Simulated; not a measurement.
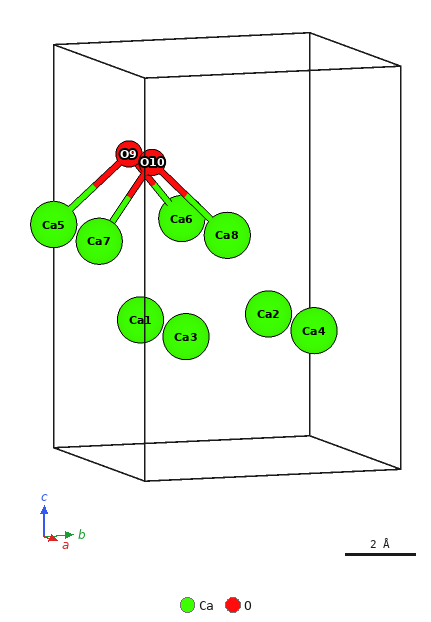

Fig. 1: The structure as given in the input (ball-and-stick view of the cell of the calculation, with the vacuum cut short, seen slightly off an axis; atoms are numbered from 1 in the order of the input).

# Single-point calculation of Ca4O (part 1 of 2)

- system: Ca4O (slab, 10 atoms in the cell)
- method: DFT PBE, scalar-relativistic, plane waves, PAW, spin-polarised

The structure derives from an entry of the Crystallography Open Database. Figures and captions count atoms from 1; the log counts them from 0 in places.

The program's output
```
Engine: dft, aarch64-unknown-linux-gnu
Pseudopotentials: kind: paw
Pseudopotential: Ca, paw, valence charge 10, recommended cutoff 420 eV (normal), Ca.paw
Pseudopotential: O, paw, valence charge 6, recommended cutoff 420 eV (normal), O.paw
Functional definition: PBE
  parameter kappa = 0.804
  parameter beta = 0.06672455060314922
  exchange = pbe_x(kappa = kappa, mu = beta*pi^2/3)
  correlation = pbe_c(beta = beta)
Crystal: 10 atoms, lattice volume = 1258.135 Å³
Basis set: ecut = 420 eV, 24565 PW (Γ), exchange–correlation on 108×108×288 points (8 copies of the dense FFT grid, shifted against one another)
Bands: 57, of which v1, the nominal top of the filled ones, is band 46 counted from 1 (45 counted from 0)
Symmetry: 4 space group operations
k-points: 9 of 16
Non-local potential: Ca, projectors of the file, l = 0: 3, l = 1: 2, l = 2: 2
Non-local potential: O, projectors of the file, l = 0: 2, l = 1: 2, l = 2: 1
PAW form: soft (Blöchl's): semilocal exchange-correlation on the pseudo side does not see the compensation charge
PAW one-centre angular grid: Ca, 110 points (default); XC on 64 Gauss nodes
PAW one-centre angular grid: O, 110 points (default); XC on 64 Gauss nodes
Initial density: superposition of atomic densities (neutral atoms: chi_scale 0, normalization atom)
Starting moments: Σ|m| = 2 μB on 2 of 10 sites
Initial wavefunctions: pseudopotential atomic-orbital guess
Functional: x = pbe(κ = 0.804, μ = 0.2195149727645171), c = pbe(β = 0.06672455060314922)
SCF iter   1: F=—  HF=-15671.005553 eV  |F-HF|=—  |Δ(HF+E_count)|=         —  Δρ=3.41e-2 (↑1.25e-2 ↓3.41e-2)  dr2=7.21e1  dr2_m=1.41e0  M=0.078 μB ∫|m|=0.387 μB  β_m=0.30  ethr=3.10e-3  p=0.000 e·Å  D=2.32e-7 V/Å  ΔV_dip=-0.00 eV  dr2_dipole=1.12e1  V_vac-E_F(+/−)=5.12/5.12 eV  ⟨swp⟩=16.0  Hψ=6265  notcnv=0
efield: sawtooth ramp at fractional position 0.7879 (placed from the atoms, in the widest stretch of the axis that holds none; the zero of the levels goes with the place), width 0.0400; the density the first Hamiltonian is built on has a dipole p = 0.000 e·Å; the dipole correction subtracts the counter field D = 2.32e-7 V/Å, which shifts the + side's vacuum level by -0.00 eV against the − side's; the planar-averaged density in the ramp window peaks in size at 3.9e-7 e/Å³
preconditioner: auto → LDOS  [metal: Δε(μ)=0.053 eV  Ē_g=3.873 eV  σ=0.100 eV  W_gap=0.29  n_scr=110 (ndim 8)  ℏωp=5.1 eV  f_vac=0.593  D(μ)=15.38/eV (n_scr^D=72)]
spin=Collinear: LDOS preconditioning applied to the charge; magnetization (m = ρ↑ − ρ↓) channel mixes plain (no charge-response kernel on spin).
SCF iter   2: F=—  HF=-15663.194893 eV  |F-HF|=—  |Δ(HF+E_count)|=    7.81e0  Δρ=1.45e-2 (↑1.45e-2 ↓1.01e-2)  dr2=1.31e1  dr2_m=1.26e-1  M=1.092 μB ∫|m|=1.289 μB  β_m=0.30  ethr=3.10e-3  p=-0.525 e·Å  D=-7.56e-2 V/Å  ΔV_dip=1.56 eV  dr2_dipole=4.80e-2  V_vac-E_F(+/−)=5.66/4.10 eV  ⟨swp⟩=3.5  Hψ=1890  notcnv=0  defer=69  κ⁻¹=1.0e0(r=1)
SCF iter   3: F=—  HF=-15662.406988 eV  |F-HF|=—  |Δ(HF+E_count)|=   7.88e-1  Δρ=1.10e-2 (↑7.93e-3 ↓1.10e-2)  dr2=3.76e0  dr2_m=4.35e-1  M=0.148 μB ∫|m|=0.491 μB  β_m=0.30  ethr=3.10e-3  p=-0.593 e·Å  D=-8.52e-2 V/Å  ΔV_dip=1.76 eV  dr2_dipole=5.51e-1  V_vac-E_F(+/−)=5.47/3.71 eV  ⟨swp⟩=3.7  Hψ=1712  notcnv=0  defer=18  κ⁻¹=7.3e-3(r=2)
SCF iter   4: F=—  HF=-15661.985819 eV  |F-HF|=—  |Δ(HF+E_count)|=   4.21e-1  Δρ=1.02e-2 (↑6.87e-3 ↓1.02e-2)  dr2=9.66e0  dr2_m=9.47e-2  M=1.300 μB ∫|m|=1.405 μB  β_m=1.00  ethr=3.10e-3  p=-0.964 e·Å  D=-1.39e-1 V/Å  ΔV_dip=2.86 eV  dr2_dipole=1.80e0  V_vac-E_F(+/−)=5.45/2.59 eV  ⟨swp⟩=3.6  Hψ=1690  notcnv=0  defer=34  κ⁻¹=4.7e-3(r=3)
SCF iter   5: F=—  HF=-15661.764621 eV  |F-HF|=—  |Δ(HF+E_count)|=   2.21e-1  Δρ=9.40e-3 (↑3.36e-3 ↓9.40e-3)  dr2=1.05e0  dr2_m=4.45e-1  M=0.244 μB ∫|m|=0.533 μB  β_m=0.30  ethr=3.10e-3  p=-0.826 e·Å  D=-1.19e-1 V/Å  ΔV_dip=2.45 eV  dr2_dipole=6.26e-2  V_vac-E_F(+/−)=5.29/2.85 eV  ⟨swp⟩=2.5  Hψ=1611  notcnv=0  defer=25  κ⁻¹=2.0e-4(r=4)
SCF iter   6: F=—  HF=-15661.787493 eV  |F-HF|=—  |Δ(HF+E_count)|=   2.29e-2  Δρ=4.56e-3 (↑4.56e-3 ↓2.22e-3)  dr2=3.58e-1  dr2_m=1.15e-1  M=0.499 μB ∫|m|=0.730 μB  β_m=0.30  ethr=1.14e-3  p=-0.861 e·Å  D=-1.24e-1 V/Å  ΔV_dip=2.55 eV  dr2_dipole=8.53e-2  V_vac-E_F(+/−)=5.23/2.68 eV  ⟨swp⟩=2.8  Hψ=1470  notcnv=0  defer=18  κ⁻¹=3.3e-5(r=5)
SCF iter   7: F=—  HF=-15661.814929 eV  |F-HF|=—  |Δ(HF+E_count)|=   2.74e-2  Δρ=3.52e-3 (↑3.52e-3 ↓3.38e-3)  dr2=1.35e-2  dr2_m=1.34e-1  M=0.320 μB ∫|m|=0.572 μB  β_m=0.30  ethr=3.89e-4  p=-0.821 e·Å  D=-1.18e-1 V/Å  ΔV_dip=2.43 eV  dr2_dipole=2.25e-3  V_vac-E_F(+/−)=5.19/2.76 eV  ⟨swp⟩=1.0  Hψ=1098  notcnv=0  defer=18  κ⁻¹=9.9e-6(r=6)
SCF iter   8: F=—  HF=-15661.848196 eV  |F-HF|=—  |Δ(HF+E_count)|=   3.33e-2  Δρ=2.82e-3 (↑2.82e-3 ↓2.82e-3)  dr2=1.13e-3  dr2_m=9.13e-2  M=0.277 μB ∫|m|=0.510 μB  β_m=0.30  ethr=1.47e-5  p=-0.800 e·Å  D=-1.15e-1 V/Å  ΔV_dip=2.37 eV  dr2_dipole=8.51e-6  V_vac-E_F(+/−)=5.17/2.80 eV  ⟨swp⟩=2.0  Hψ=1259  notcnv=0  defer=18  κ⁻¹=5.0e-7(r=7)
SCF iter   9: F=—  HF=-15661.869374 eV  |F-HF|=—  |Δ(HF+E_count)|=   2.12e-2  Δρ=2.52e-3 (↑2.16e-3 ↓2.52e-3)  dr2=7.08e-3  dr2_m=6.31e-2  M=0.234 μB ∫|m|=0.457 μB  β_m=0.52  ethr=1.23e-6  p=-0.788 e·Å  D=-1.13e-1 V/Å  ΔV_dip=2.34 eV  dr2_dipole=1.56e-3  V_vac-E_F(+/−)=5.17/2.83 eV  ⟨swp⟩=3.0  Hψ=1403  notcnv=0  defer=18
Mixer restart at iter 9: flushing history
spin-set hold released at iteration 9 (site moments contracting): the magnetisation degrees of freedom join the quasi-Newton model from the next iteration; the mixer history was flushed
SCF iter  10: F=—  HF=-15661.888600 eV  |F-HF|=—  |Δ(HF+E_count)|=   1.92e-2  Δρ=1.81e-3 (↑1.26e-3 ↓1.81e-3)  dr2=1.33e-2  dr2_m=2.68e-2  M=0.196 μB ∫|m|=0.404 μB  β_m=0.61  ethr=1.23e-6  p=-0.791 e·Å  D=-1.14e-1 V/Å  ΔV_dip=2.34 eV  dr2_dipole=2.35e-3  V_vac-E_F(+/−)=5.17/2.83 eV  ⟨swp⟩=3.0  Hψ=1405  notcnv=0  defer=18
density mixer auto → msr1: a metal under ldos (density of states about μ 1.69 of a free-electron gas's, 110 screened modes)
SCF iter  11: F=—  HF=-15661.901890 eV  |F-HF|=—  |Δ(HF+E_count)|=   1.33e-2  Δρ=3.61e-4 (↑1.72e-4 ↓3.61e-4)  dr2=4.20e-3  dr2_m=5.60e-4  M=0.130 μB ∫|m|=0.323 μB  β_m=0.80  ethr=1.23e-6  p=-0.802 e·Å  D=-1.15e-1 V/Å  ΔV_dip=2.38 eV  dr2_dipole=6.46e-4  V_vac-E_F(+/−)=5.20/2.82 eV  ⟨swp⟩=3.8  Hψ=1630  notcnv=0  defer=18
SCF iter  12: F=—  HF=-15661.904487 eV  |F-HF|=—  |Δ(HF+E_count)|=   2.60e-3  Δρ=1.81e-4 (↑6.42e-5 ↓1.81e-4)  dr2=7.10e-4  dr2_m=1.09e-4  M=0.108 μB ∫|m|=0.298 μB  β_m=0.80  ethr=1.23e-6  p=-0.808 e·Å  D=-1.16e-1 V/Å  ΔV_dip=2.40 eV  dr2_dipole=3.26e-5  V_vac-E_F(+/−)=5.21/2.82 eV  ⟨swp⟩=3.0  Hψ=1426  notcnv=0  defer=18
SCF iter  13: F=—  HF=-15661.904601 eV  |F-HF|=—  |Δ(HF+E_count)|=   1.14e-4  Δρ=5.01e-5 (↑3.97e-5 ↓5.01e-5)  dr2=1.74e-5  dr2_m=2.16e-5  M=0.100 μB ∫|m|=0.288 μB  β_m=0.90  ethr=7.71e-7  p=-0.809 e·Å  D=-1.16e-1 V/Å  ΔV_dip=2.40 eV  dr2_dipole=1.62e-6  V_vac-E_F(+/−)=5.22/2.82 eV  ⟨swp⟩=2.1  Hψ=1155  notcnv=0  defer=18
SCF iter  14: F=—  HF=-15661.905181 eV  |F-HF|=—  |Δ(HF+E_count)|=   5.80e-4  Δρ=3.09e-5 (↑3.09e-5 ↓2.48e-5)  dr2=4.49e-6  dr2_m=8.48e-6  M=0.093 μB ∫|m|=0.277 μB  β_m=0.95  ethr=1.89e-8  p=-0.809 e·Å  D=-1.16e-1 V/Å  ΔV_dip=2.40 eV  dr2_dipole=7.99e-7  V_vac-E_F(+/−)=5.22/2.82 eV  ⟨swp⟩=3.1  Hψ=1692  notcnv=0  defer=20
SCF iter  15: F=—  HF=-15661.905198 eV  |F-HF|=—  |Δ(HF+E_count)|=   1.63e-5  Δρ=2.73e-5 (↑2.41e-5 ↓2.73e-5)  dr2=1.01e-6  dr2_m=7.38e-6  M=0.090 μB ∫|m|=0.269 μB  β_m=0.97  ethr=4.88e-9  p=-0.809 e·Å  D=-1.16e-1 V/Å  ΔV_dip=2.40 eV  dr2_dipole=1.47e-8  V_vac-E_F(+/−)=5.22/2.82 eV  ⟨swp⟩=2.9  Hψ=1621  notcnv=0  defer=20
SCF iter  16: F=—  HF=-15661.905216 eV  |F-HF|=—  |Δ(HF+E_count)|=   1.83e-5  Δρ=2.60e-5 (↑2.19e-5 ↓2.60e-5)  dr2=5.86e-7  dr2_m=6.45e-6  M=0.086 μB ∫|m|=0.258 μB  β_m=0.99  ethr=1.09e-9  p=-0.809 e·Å  D=-1.16e-1 V/Å  ΔV_dip=2.40 eV  dr2_dipole=2.21e-8  V_vac-E_F(+/−)=5.22/2.82 eV  ⟨swp⟩=3.9  Hψ=2017  notcnv=0  defer=20
SCF iter  17: F=—  HF=-15661.905241 eV  |F-HF|=—  |Δ(HF+E_count)|=   2.52e-5  Δρ=2.34e-5 (↑2.34e-5 ↓1.89e-5)  dr2=5.80e-7  dr2_m=5.04e-6  M=0.080 μB ∫|m|=0.242 μB  β_m=0.34  ethr=6.37e-10  p=-0.809 e·Å  D=-1.16e-1 V/Å  ΔV_dip=2.40 eV  dr2_dipole=6.37e-8  V_vac-E_F(+/−)=5.22/2.82 eV  ⟨swp⟩=4.4  Hψ=2305  notcnv=0  defer=20
SCF iter  18: F=—  HF=-15661.905264 eV  |F-HF|=—  |Δ(HF+E_count)|=   2.28e-5  Δρ=1.83e-5 (↑1.75e-5 ↓1.83e-5)  dr2=1.06e-7  dr2_m=3.69e-6  M=0.075 μB ∫|m|=0.225 μB  β_m=0.25  ethr=6.31e-10  p=-0.809 e·Å  D=-1.16e-1 V/Å  ΔV_dip=2.40 eV  dr2_dipole=1.11e-8  V_vac-E_F(+/−)=5.22/2.82 eV  ⟨swp⟩=4.4  Hψ=2199  notcnv=0  defer=20
SCF iter  19: F=—  HF=-15661.905288 eV  |F-HF|=—  |Δ(HF+E_count)|=   2.38e-5  Δρ=1.46e-5 (↑1.41e-5 ↓1.46e-5)  dr2=1.75e-7  dr2_m=2.36e-6  M=0.069 μB ∫|m|=0.203 μB  β_m=0.63  ethr=1.09e-10  p=-0.809 e·Å  D=-1.16e-1 V/Å  ΔV_dip=2.40 eV  dr2_dipole=9.17e-9  V_vac-E_F(+/−)=5.22/2.82 eV  ⟨swp⟩=39.1  Hψ=11236  notcnv=0
SCF iter  20: F=—  HF=-15661.905331 eV  |F-HF|=—  |Δ(HF+E_count)|=   4.35e-5  Δρ=1.01e-5 (↑1.01e-5 ↓8.43e-6)  dr2=5.27e-7  dr2_m=7.40e-7  M=0.050 μB ∫|m|=0.146 μB  β_m=0.95  ethr=1.16e-10  p=-0.810 e·Å  D=-1.16e-1 V/Å  ΔV_dip=2.40 eV  dr2_dipole=5.73e-8  V_vac-E_F(+/−)=5.22/2.82 eV  ⟨swp⟩=7.4  Hψ=3302  notcnv=0
SCF iter  21: F=—  HF=-15661.905349 eV  |F-HF|=—  |Δ(HF+E_count)|=   1.77e-5  Δρ=1.09e-5 (↑1.09e-5 ↓8.95e-6)  dr2=2.18e-6  dr2_m=3.52e-7  M=0.032 μB ∫|m|=0.092 μB  β_m=0.97  ethr=1.16e-10  p=-0.810 e·Å  D=-1.16e-1 V/Å  ΔV_dip=2.40 eV  dr2_dipole=2.22e-7  V_vac-E_F(+/−)=5.22/2.82 eV  ⟨swp⟩=7.3  Hψ=3183  notcnv=0
SCF iter  22: F=—  HF=-15661.905354 eV  |F-HF|=—  |Δ(HF+E_count)|=   5.51e-6  Δρ=8.61e-6 (↑8.61e-6 ↓7.36e-6)  dr2=1.61e-6  dr2_m=2.56e-7  M=0.019 μB ∫|m|=0.055 μB  β_m=0.33  ethr=1.16e-10  p=-0.810 e·Å  D=-1.16e-1 V/Å  ΔV_dip=2.40 eV  dr2_dipole=1.92e-7  V_vac-E_F(+/−)=5.22/2.82 eV  ⟨swp⟩=6.2  Hψ=2679  notcnv=0
SCF iter  23: F=—  HF=-15661.905357 eV  |F-HF|=—  |Δ(HF+E_count)|=   3.07e-6  Δρ=5.39e-6 (↑5.25e-6 ↓5.39e-6)  dr2=3.13e-7  dr2_m=1.81e-7  M=0.004 μB ∫|m|=0.017 μB  β_m=0.51  ethr=1.16e-10  p=-0.810 e·Å  D=-1.16e-1 V/Å  ΔV_dip=2.40 eV  dr2_dipole=4.42e-8  V_vac-E_F(+/−)=5.22/2.82 eV  ⟨swp⟩=6.4  Hψ=2683  notcnv=0
SCF iter  24: F=—  HF=-15661.905357 eV  |F-HF|=—  |Δ(HF+E_count)|=   3.48e-7  Δρ=1.22e-5 (↑1.01e-5 ↓1.22e-5)  dr2=2.02e-6  dr2_m=8.62e-8  M=-0.020 μB ∫|m|=0.059 μB  β_m=0.83  ethr=1.16e-10  p=-0.810 e·Å  D=-1.16e-1 V/Å  ΔV_dip=2.40 eV  dr2_dipole=1.14e-7  V_vac-E_F(+/−)=5.22/2.82 eV  ⟨swp⟩=7.7  Hψ=3364  notcnv=0  recentre
SCF iter  25: F=-15661.905360 eV  HF=-15661.905359 eV  |F-HF|=1.31e-7  |Δ(HF+E_count)|=   2.45e-6  Δρ=6.08e-6 (↑6.08e-6 ↓4.44e-6)  dr2=3.27e-7  dr2_m=8.07e-8  M=0.001 μB ∫|m|=0.009 μB  β_m=0.91  ethr=1.16e-10  p=-0.810 e·Å  D=-1.16e-1 V/Å  ΔV_dip=2.40 eV  dr2_dipole=5.32e-9  V_vac-E_F(+/−)=5.22/2.82 eV  ⟨swp⟩=7.7  Hψ=3444  notcnv=0
SCF iter  26: F=-15661.905360 eV  HF=-15661.905360 eV  |F-HF|=5.59e-8  |Δ(HF+E_count)|=   5.25e-7  Δρ=4.35e-6 (↑4.35e-6 ↓3.25e-6)  dr2=2.61e-7  dr2_m=2.34e-8  M=-0.005 μB ∫|m|=0.015 μB  β_m=0.96  ethr=1.16e-10  p=-0.810 e·Å  D=-1.16e-1 V/Å  ΔV_dip=2.40 eV  dr2_dipole=1.52e-8  V_vac-E_F(+/−)=5.22/2.82 eV  ⟨swp⟩=5.1  Hψ=2422  notcnv=0
SCF iter  27: F=-15661.905360 eV  HF=-15661.905360 eV  |F-HF|=9.53e-8  |Δ(HF+E_count)|=   1.81e-7  Δρ=4.16e-6 (↑4.16e-6 ↓3.62e-6)  dr2=2.40e-7  dr2_m=1.07e-8  M=-0.011 μB ∫|m|=0.031 μB  β_m=0.73  ethr=1.16e-10  p=-0.810 e·Å  D=-1.16e-1 V/Å  ΔV_dip=2.40 eV  dr2_dipole=1.09e-8  V_vac-E_F(+/−)=5.22/2.82 eV  ⟨swp⟩=5.1  Hψ=2415  notcnv=0
SCF iter  28: F=-15661.905360 eV  HF=-15661.905360 eV  |F-HF|=1.87e-7  |Δ(HF+E_count)|=   3.22e-7  Δρ=4.39e-6 (↑4.39e-6 ↓4.28e-6)  dr2=3.23e-7  dr2_m=3.42e-9  M=-0.008 μB ∫|m|=0.025 μB  β_m=0.87  ethr=1.16e-10  p=-0.810 e·Å  D=-1.16e-1 V/Å  ΔV_dip=2.40 eV  dr2_dipole=1.55e-8  V_vac-E_F(+/−)=5.22/2.82 eV  ⟨swp⟩=4.1  Hψ=2073  notcnv=0
SCF iter  29: F=-15661.905360 eV  HF=-15661.905360 eV  |F-HF|=6.15e-8  |Δ(HF+E_count)|=   1.05e-7  Δρ=2.69e-6 (↑2.65e-6 ↓2.69e-6)  dr2=1.21e-7  dr2_m=1.77e-9  M=-0.006 μB ∫|m|=0.019 μB  β_m=0.93  ethr=1.16e-10  p=-0.810 e·Å  D=-1.16e-1 V/Å  ΔV_dip=2.40 eV  dr2_dipole=6.28e-9  V_vac-E_F(+/−)=5.22/2.82 eV  ⟨swp⟩=4.1  Hψ=1806  notcnv=0
SCF iter  30: F=-15661.905360 eV  HF=-15661.905360 eV  |F-HF|=5.99e-9  |Δ(HF+E_count)|=   8.00e-8  Δρ=5.37e-7 (↑5.19e-7 ↓5.37e-7)  dr2=3.74e-9  dr2_m=1.07e-9  M=-0.005 μB ∫|m|=0.015 μB  β_m=0.80  ethr=1.09e-10  p=-0.810 e·Å  D=-1.16e-1 V/Å  ΔV_dip=2.40 eV  dr2_dipole=1.67e-10  V_vac-E_F(+/−)=5.22/2.82 eV  ⟨swp⟩=20.9  Hψ=7325  notcnv=0
SCF iter  31: F=-15661.905360 eV  HF=-15661.905360 eV  |F-HF|=3.60e-9  |Δ(HF+E_count)|=   1.29e-7  Δρ=3.27e-7 (↑3.27e-7 ↓2.92e-7)  dr2=1.73e-9  dr2_m=2.59e-10  M=-0.003 μB ∫|m|=0.008 μB  β_m=0.85  ethr=4.07e-12  p=-0.810 e·Å  D=-1.16e-1 V/Å  ΔV_dip=2.40 eV  dr2_dipole=3.33e-11  V_vac-E_F(+/−)=5.22/2.82 eV  ⟨swp⟩=15.8  Hψ=7641  notcnv=0
SCF iter  32: F=-15661.905360 eV  HF=-15661.905360 eV  |F-HF|=1.78e-10  |Δ(HF+E_count)|=   3.80e-8  Δρ=1.78e-7 (↑1.59e-7 ↓1.78e-7)  dr2=4.94e-10  dr2_m=5.34e-11  M=-0.001 μB ∫|m|=0.003 μB  ethr=1.88e-12  p=-0.810 e·Å  D=-1.16e-1 V/Å  ΔV_dip=2.40 eV  dr2_dipole=6.25e-12  V_vac-E_F(+/−)=5.22/2.82 eV  ⟨swp⟩=15.1  Hψ=6977  notcnv=0
SCF 1 converged in 32 iterations: F = -15661.905360 eV  dr2 = 4.94e-10
  greatest PAW one-centre occupation: 0.996 electrons in one spin orbital (limit 2), on the Ca atom at site 0 (counted from 0), in its partial waves of l = 0
```

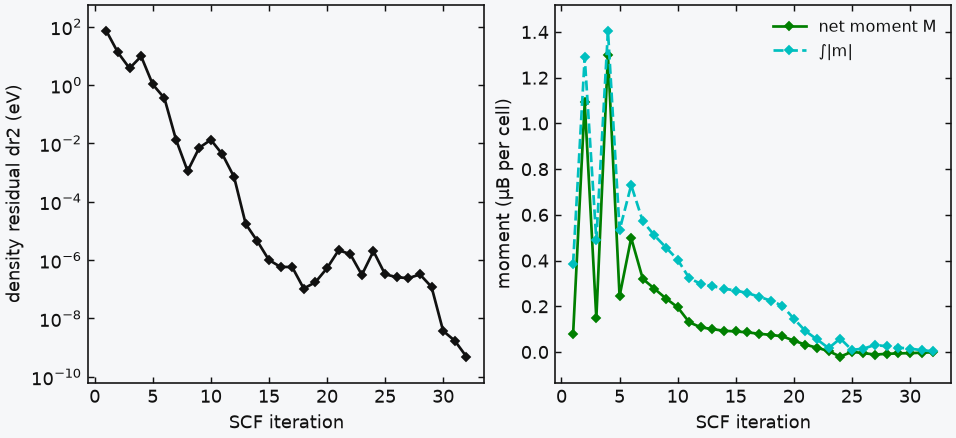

Fig. 2: Convergence of the self-consistent field: density residual dr2 and magnetic moment against the SCF iteration. The residual falls unevenly and jumps up by a factor of two or more 5 times on the way down. The net moment goes from 0.1 to 0.0 μB per cell, with excursions between 0.0 and 1.3 on the way, and ∫|m| falls to zero.

Time and hardware: the PBE single point behind this (10 atoms in its input) needed 98 s (wall time) on 4 threads of Arm Neoverse V2, with a peak memory of 2.3 GiB. Launch command: `dft run input.yaml --threads 4 --pin off --max-ram 12288MiB --backend cpu --events-out ev --progress --plain --runs-dir out`. The host was shared, so the time is rough. The program was a development build.
